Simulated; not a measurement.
**ZnFe$_{3}$C: density, localisation and related maps**

The calculation's input:

```
crystal:
  lattice:
    - [3.77289, 0.0, 3.77289]
    - [0.0, 3.77289, 3.77289]
    - [0.0, 0.0, 7.54578]
  atoms:
    - { symbol: Zn, position: [0.0, 0.0, 0.0] }
    - { symbol: Fe, position: [0.5, 0.0, 0.0], spin: 4.0 }
    - { symbol: Fe, position: [0.0, 0.5, 0.0], spin: 4.0 }
    - { symbol: Fe, position: [0.5, 0.5, 0.5], spin: 4.0 }
    - { symbol: C, position: [0.5, 0.5, 0.75] }
    - { symbol: Zn, position: [0.0, 0.0, 0.5] }
    - { symbol: Fe, position: [0.5, 0.0, 0.5], spin: -4.0 }
    - { symbol: Fe, position: [0.0, 0.5, 0.5], spin: -4.0 }
    - { symbol: Fe, position: [0.5, 0.5, 0.0], spin: -4.0 }
    - { symbol: C, position: [0.5, 0.5, 0.25] }
basis:
  ecutwfc: 420
kpoints:
  mp_grid: { grid: [10, 10, 5] }
hamiltonian:
  xc: pbe
scf:
  occupations: { method: gaussian, width: 0.1 }
  lower_state_search: "off"
output:
  forces: true
  stress: true
  eigenvalues: true
  populations: true
  write_density: true
  write_potential: true
  elf: true
  volumetric_format: npy
magnetization:
  spin_polarized: true
```

Launched as:

```sh
dft run input.yaml --threads 1 --pin off --max-ram 2560MiB --backend cpu --events-out ev --progress --plain --runs-dir out
```

Below, planes, directions and counts refer to the cell of the magnetic structure (a = 5.34 Å, b = 5.34 Å, c = 13.07 Å, α = 90.00°, β = 90.00°, γ = 120.00°).

Space group Pm-3m; a structure from a database of computed crystals, not necessarily the ambient phase; spin-polarised.

All numbers below come from DFT PBE, scalar-relativistic, plane waves, PAW.

The density is the valence pseudo-density of a PAW calculation; it isn't the true density close to the nuclei.

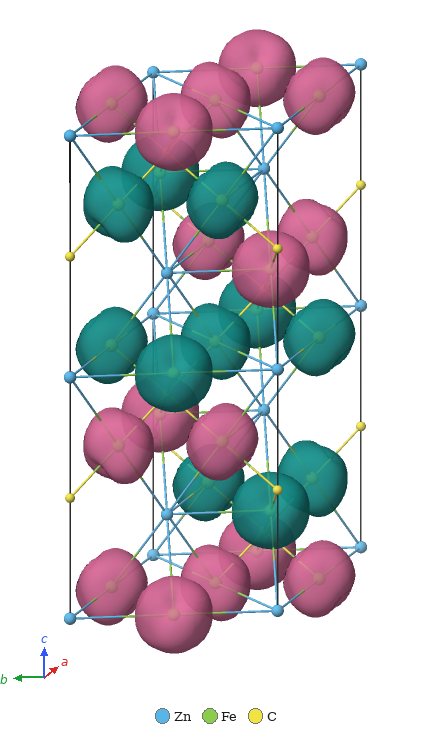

Figure 1. Isosurfaces of the spin density (up minus down) at +0.06 (teal) and −0.06 e/Å³ (pink), seen at an oblique angle. Sticks mark near contacts.

Q: Describe the spin distribution.

A: The spin density sits on Fe: +1.5 μB (×9) and −1.5 μB (×9) in one cell of 30 atoms: antiferromagnetic in this solution, which needn't be the ground state, with some nearest magnetic neighbours parallel and some opposed. The cell of the calculation (10 atoms) carries 0.0 μB of net spin moment.

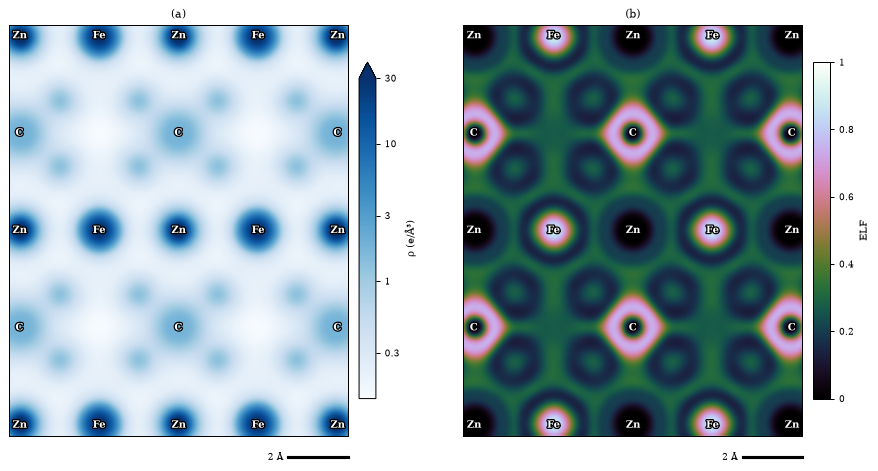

Figure 2. (a) valence electron density; (b) electron localisation function on the (010) plane of the cell of the magnetic structure.

Q: Describe what can be read from this map.

A: Atoms in the plane: Zn, Fe and C. Atoms just off the plane (Fe, 0.8 Å away) can leave unmarked features too. Zn–Fe (2.67 Å): ρ at the midpoint is about 0.24 e/Å³; the ELF is about 0.25 at the midpoint (no localised pair shows between them). Between the atoms the lowest density in this plane is 0.14 e/Å³. The features right at Fe lie inside the PAW spheres, where the map follows smoothed inner orbitals and isn't to be read closely.

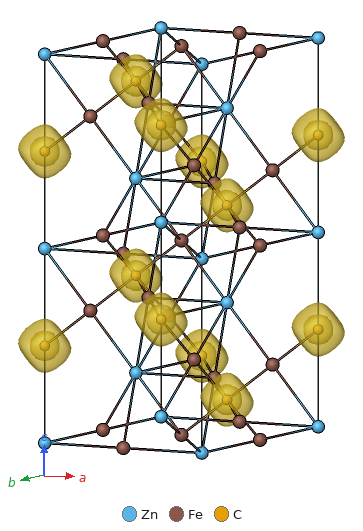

Figure 3. Isosurface of the electron localisation function at 0.65 (yellow), seen at an oblique angle. Core shells and regions of very low density are left out. Sticks mark near contacts.

Q: Describe the localisation domains.

A: At this value the surface marks out six regions wrapped around C (the valence shell of each), counted in one cell of 30 atoms. Any copies at cell faces, edges or corners count once. Along the contacts the grid gives the following. Fe–C (1.89 Å): the ELF peaks at about 0.75 in the valence shell of C, 0.6 Å from its nucleus, and is about 0.30 at the midpoint.

Q: Metal or insulator at this level of theory?

A: It is gapless in this calculation (a metal or semimetal).

Run time: the PBE single point behind this (10 atoms in its input) needed 63 s of wall time on one thread of Arm Neoverse V2, with a peak memory of 0.91 GiB. The host was shared with other jobs. The program was a development build.
